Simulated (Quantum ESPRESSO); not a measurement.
# Band structure of ZrB₂

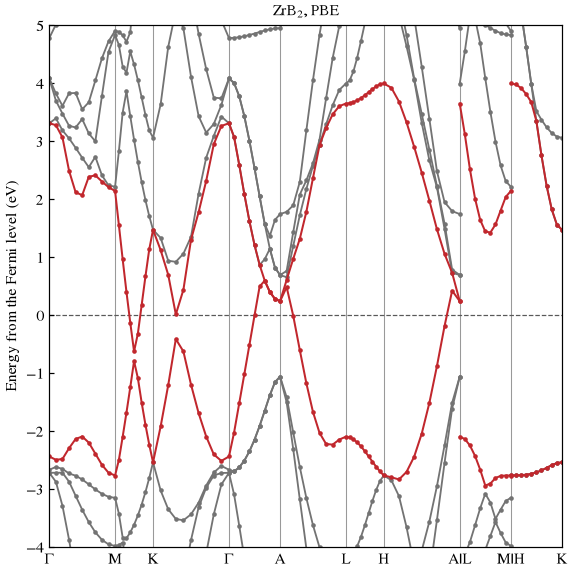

ZrB₂ (space group P6/mmm, No. 191), with a = 3.170 Å and c = 3.533 Å. The plot shows bands computed with PBE in Quantum ESPRESSO (a plane-wave cutoff of 544 eV and 12 × 12 × 10 k-points). Dots are the computed points. Zero is the Fermi level.

Two bands cross the Fermi level on these lines, so there is no gap. The lowest of them runs from −2.94 eV between M and L (about 50 % of the way from M) to 0.59 eV between A and Γ (about 30 % of the way from A). Another, higher up, runs from −0.63 eV between K and M (about 50 % of the way from K) to 4.00 eV at H.

Wall times in the study that this comes from, which may hold more runs than are used here (Quantum ESPRESSO's pw.x, PBE, ZrB2, 3 atoms, cutoff 544.2 eV), all on 4 MPI ranks of Arm Neoverse V2, shared host:

| run | k-mesh | wall time |
| --- | --- | --- |
| SCF | 12×12×10 | 5.2 s |
| bands at fixed density | – | 3.9 s |

Each time is that of one step. Some steps read the files of earlier runs, which need not all be listed here.

[This study's Quantum ESPRESSO runs used version 7.5.]
